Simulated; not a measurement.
# C4H2N2: inputs that go wrong

Aim: try 3 inputs for C4H2N2 as typed, read how each ends, and find what has to change.

Method: the settings change from run to run; program: unnamed code, Gaussian basis.

## (1) The molecule

The geometry comes from an earlier relaxation with PBE0-D4/def2-TZVP; it is a stationary point, not always the lowest conformer.

8 atoms, charge 0, spin multiplicity 1.

Atoms are counted from 1 here; the program's logs count them from 0.

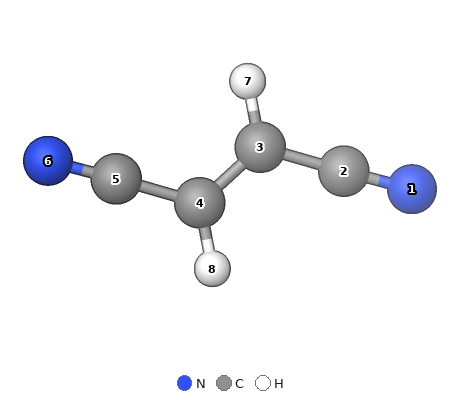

The structure; nitrogen blue, carbon grey, hydrogen white; atoms are numbered from 1 in the order of the file.

## (2) Input 1

in.yaml reads:

```yaml
crystal:
  periodic: [false, false, false]
  atoms:
    - {symbol: N, position_ang: [2.738217, -5.422389, 2.482020]}
    - {symbol: C, position_ang: [2.098326, -3.155368, 1.548242]}
    - {symbol: C, position_ang: [1.371700, -0.345381, 0.403109]}
    - {symbol: C, position_ang: [-1.371895, 0.345589, -0.402461]}
    - {symbol: C, position_ang: [-2.098405, 3.155426, -1.548032]}
    - {symbol: N, position_ang: [-2.737671, 5.421714, -2.484016]}
    - {symbol: H, position_ang: [3.151478, 1.231397, 0.207585]}
    - {symbol: H, position_ang: [-3.151775, -1.231010, -0.206427]}
basis:
  gaussian: {orbitals: STO-3G}
hamiltonian: {xc: {name: BHLYP}, dispersion: d4}
output: {forces: true}
```

Started as:

```bash
> dft run in.yaml --threads 4 --pin off --events-out ev --progress --plain --max-ram 10444MiB
```

The program printed:

```text
Functional definition: BHLYP
  name "BHLYP"
  cite "Becke, J. Chem. Phys. 98, 1372 (1993) doi:10.1063/1.464304"
  cite "Becke, Phys. Rev. A 38, 3098 (1988) doi:10.1103/PhysRevA.38.3098"
  cite "Lee, Yang & Parr, Phys. Rev. B 37, 785 (1988) doi:10.1103/PhysRevB.37.785"
  parameter a = 0.5
  exchange = (1 - a)*b88_x + a*exact_x
  correlation = lyp_c
397 factors; integrals over basis functions are off by at most 4.0e-5 eV
mean field evaluation 1: about -6842.3118 eV, gradient 1.2e2 eV
mean field evaluation 2: about -6272.2502 eV, gradient 8.3e1 eV
mean field evaluation 4: about -6835.5313 eV, gradient 4.8e1 eV
mean field evaluation 8: about -6997.6776 eV, gradient 9.9e0 eV
mean field evaluation 16: about -7001.8274 eV, gradient 1.5e0 eV
mean field evaluation 32: about -7002.0396 eV, gradient 2.6e-5 eV
mean field evaluation 64: about -7002.0389 eV, gradient 9.9e-2 eV
mean field -7002.03962314 eV, -257.3202099975 hartree, gradient 2.1e-9 eV, S^2 0.000000; 6 other end points of the search recorded, 0 dependent functions left out
the calculation of the forces begins
reference -7002.03980898 eV, -257.3202168270 hartree; 20, 20 occupied and 12, 12 virtual orbitals, 397 factors
Total energy: -7002.15040700 eV, -257.3242812292 hartree
Atom 0 at     2.738217    -5.422389     2.482020 Å, force    -0.835473     4.062611    -1.613585 eV/Å
Atom 1 at     2.098326    -3.155368     1.548242 Å, force     0.388490    -3.352072     1.273629 eV/Å
Atom 2 at     1.371700    -0.345381     0.403109 Å, force     1.850791     1.974016    -0.325650 eV/Å
Atom 3 at    -1.371895     0.345589    -0.402461 Å, force    -1.849519    -1.976267     0.319510 eV/Å
Atom 4 at    -2.098405     3.155426    -1.548032 Å, force    -0.390009     3.355348    -1.264757 eV/Å
Atom 5 at    -2.737671     5.421714    -2.484016 Å, force     0.835726    -4.063655     1.610800 eV/Å
Atom 6 at     3.151478     1.231397     0.207585 Å, force    -3.022591    -2.492357     0.266777 eV/Å
Atom 7 at    -3.151775    -1.231010    -0.206427 Å, force     3.022585     2.492375    -0.266724 eV/Å
Dipole moment:     0.000100    -0.000199    -0.000549 e Å
```

Wall time 3.6 s (4 threads of Arm Neoverse V1, shared host).

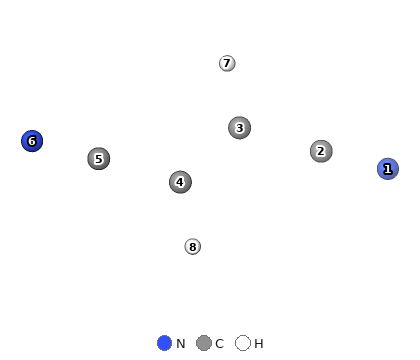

The geometry of this input.

**Diagnosis.** It ended without an error, which proves nothing about the input. The geometry is stretched to more than twice its size. The shortest distance is 2.39 Å (C4–H8), against 1.08 Å in the relaxed molecule. Its energy is no property of the relaxed molecule. To mend it, use the relaxed coordinates.

## (3) Input 2

in.yaml reads:

```yaml
crystal:
  periodic: [false, false, false]
  atoms:
    - {symbol: N, position_ang: [1.244644, -2.464722, 1.128191]}
    - {symbol: C, position_ang: [0.953785, -1.434258, 0.703746]}
    - {symbol: C, position_ang: [0.623500, -0.156991, 0.183231]}
    - {symbol: C, position_ang: [-0.623589, 0.157086, -0.182937]}
    - {symbol: C, position_ang: [-0.953820, 1.434284, -0.703651]}
    - {symbol: N, position_ang: [-1.244396, 2.464416, -1.129098]}
    - {symbol: H, position_ang: [1.432490, 0.559726, 0.094357]}
    - {symbol: H, position_ang: [-1.432625, -0.559550, -0.093830]}
basis:
  gaussian: {orbitals: def2-SVP}
hamiltonian: {xc: {name: HF}, dispersion: d4}
```

Launched as before.

The program printed:

```text
Functional definition: HF
  name "HF"
  cite "Fock, Z. Phys. 61, 126 (1930) doi:10.1007/BF01340294"
  parent pbe
  exchange = exact_x
  correlation = 0
970 factors; integrals over basis functions are off by at most 1.4e-3 eV
mean field evaluation 1: about -7105.3939 eV, gradient 4.0e1 eV
mean field evaluation 2: about -7105.4046 eV, gradient 4.0e1 eV
mean field evaluation 4: about -7109.8818 eV, gradient 4.4e0 eV
mean field evaluation 8: about -7109.9735 eV, gradient 2.6e-4 eV
mean field -7109.97345277 eV, -261.2867050761 hartree, gradient 1.7e-5 eV, S^2 0.000000; 0 other end points of the search recorded, 0 dependent functions left out
reference -7109.97345277 eV, -261.2867050761 hartree; 20, 20 occupied and 74, 74 virtual orbitals, 970 factors
Total energy: -7110.56664046 eV, -261.3085043219 hartree
```

It took 0.35 s on 4 threads of Arm Neoverse V1, shared host.

The program accepted this input and the run converged.

## (4) Input 3

in.yaml reads:

```yaml
crystal:
  periodic: [false, false, false]
  atoms:
    - {symbol: N, position_ang: [1.339458, -2.427208, 1.188171]}
    - {symbol: C, position_ang: [0.975645, -1.304167, 0.634464]}
    - {symbol: C, position_ang: [0.638544, 0.000587, 0.124981]}
    - {symbol: C, position_ang: [-0.598962, 0.269234, -0.198569]}
    - {symbol: C, position_ang: [-1.027107, 1.318035, -0.664434]}
    - {symbol: N, position_ang: [-1.261306, 2.488309, -1.140610]}
    - {symbol: H, position_ang: [1.648808, 0.525870, 0.020589]}
    - {symbol: H, position_ang: [-1.686782, -0.599691, -0.185331]}
basis:
  gaussian: {orbitals: def2-mTZVPP}
hamiltonian: {xc: {name: B2GP-PLYP}}
relax: {f_tol: 0.0001, max_steps: 3}
```

Launched as before.

The program printed:

```text
Functional definition: B2GP-PLYP
  name "B2GP-PLYP"
  cite "Karton, Tarnopolsky, Lamère, Schatz & Martin, J. Phys. Chem. A 112, 12868 (2008) doi:10.1021/jp801805p"
  cite "Becke, Phys. Rev. A 38, 3098 (1988) doi:10.1103/PhysRevA.38.3098"
  cite "Lee, Yang & Parr, Phys. Rev. B 37, 785 (1988) doi:10.1103/PhysRevB.37.785"
  parameter a = 0.65
  parameter c = 0.36
  exchange = (1 - a)*b88_x + a*exact_x
  correlation = (1 - c)*lyp_c + c*(mp2_os + mp2_ss)
1315 factors; integrals over basis functions are off by at most 2.4e-4 eV
mean field evaluation 1: about -7132.9502 eV, gradient 4.2e1 eV
mean field evaluation 2: about -7133.1677 eV, gradient 4.2e1 eV
mean field evaluation 4: about -7137.1696 eV, gradient 1.3e1 eV
mean field evaluation 8: about -7137.5930 eV, gradient 6.5e-1 eV
mean field evaluation 16: about -7137.5940 eV, gradient 3.5e-4 eV
mean field -7137.59402189 eV, -262.3017422695 hartree, gradient 7.3e-6 eV, S^2 0.000000; 0 other end points of the search recorded, 0 dependent functions left out; unrestricted orbitals would lower it
6 core orbitals not correlated: weight in the atoms' cores, before any rotation towards them, 1.000 or more for the frozen orbitals, at most 0.000 for the correlated occupied ones
reference -7137.59413538 eV, -262.3017464401 hartree; 14, 14 occupied and 114, 114 virtual orbitals, 1315 factors
second order -30.87913887 eV of doubles, -0.00000000 eV of singles
the calculation of the forces begins
relax step   1: F+E_penalty+E_count = -7148.71051188 eV  Δ(F+E_penalty+E_count) = +0.000e0 eV  max|allowed force component| = 1.854e1 eV/Å  Δτ_max = 0.0000 Å  (43 SCF iters, accepted)
these checks for a lower state are left out or cut short: starts, cluster_reference, orbital_swaps, neighbouring_geometries, increment
1315 factors; integrals over basis functions are off by at most 5.0e-4 eV
mean field evaluation 32: about -7141.8632 eV, gradient 5.0e-5 eV
mean field -7141.86315792 eV, -262.4586301248 hartree, gradient 1.7e-6 eV, S^2 0.000000; 0 other end points of the search recorded, 0 dependent functions left out
6 core orbitals not correlated: weight in the atoms' cores, before any rotation towards them, 1.000 or more for the frozen orbitals, at most 0.000 for the correlated occupied ones
reference -7141.86326946 eV, -262.4586342239 hartree; 14, 14 occupied and 114, 114 virtual orbitals, 1315 factors
second order -28.57749364 eV of doubles, -0.00000000 eV of singles
the calculation of the forces begins
relax step   2: F+E_penalty+E_count = -7152.15105563 eV  Δ(F+E_penalty+E_count) = -3.441e0 eV  max|allowed force component| = 5.792e0 eV/Å  Δτ_max = 0.1912 Å  (55 SCF iters, accepted)
these checks for a lower state are left out or cut short: starts, cluster_reference, orbital_swaps, neighbouring_geometries, increment
1315 factors; integrals over basis functions are off by at most 6.1e-4 eV
mean field -7142.46353313 eV, -262.4806935069 hartree, gradient 8.8e-7 eV, S^2 0.000000; 0 other end points of the search recorded, 0 dependent functions left out
6 core orbitals not correlated: weight in the atoms' cores, before any rotation towards them, 1.000 or more for the frozen orbitals, at most 0.000 for the correlated occupied ones
reference -7142.46364432 eV, -262.4806975930 hartree; 14, 14 occupied and 114, 114 virtual orbitals, 1315 factors
second order -27.74828021 eV of doubles, -0.00000000 eV of singles
the calculation of the forces begins
relax step   3: F+E_penalty+E_count = -7152.45291401 eV  Δ(F+E_penalty+E_count) = -3.019e-1 eV  max|allowed force component| = 2.771e0 eV/Å  Δτ_max = 0.1636 Å  (54 SCF iters, accepted)
Error: geometry relaxation did not converge after 3 steps: max|allowed force component| = 2.77e0 eV/Å (threshold 1.0e-4). Raise `relax.max_steps` over both its present limit and 3, loosen `relax.f_tol`, or start from a geometry closer to equilibrium. Where this run's directory can be resumed (`checkpoint.write`), a resume goes on for up to `relax.max_steps` more
```

Wall time 16 s (4 threads of Arm Neoverse V1, shared host); peak memory 0.51 GiB.

What is wrong: The run did not converge. The relaxation is allowed too few steps for its threshold. The start was also shaken off the relaxed geometry, so there is far to go. Its coordinates are also moved off the relaxed structure. Cure: raise relax.max_steps.

## (5) How the tries ended

```
input                  level          ended                                                      cause    time
    1           BHLYP/STO-3G      converged      the geometry is stretched to more than twice its size   3.6 s
    2            HF/def2-SVP      converged                                                             0.35 s
    3  B2GP-PLYP/def2-mTZVPP  not converged  the relaxation is allowed too few steps for its threshold    16 s
```

**Reading.** 2 converged, 1 not converged. The dangerous case is the input that converges on a wrong geometry, charge, spin, basis or grid: often only a look at the input shows it.
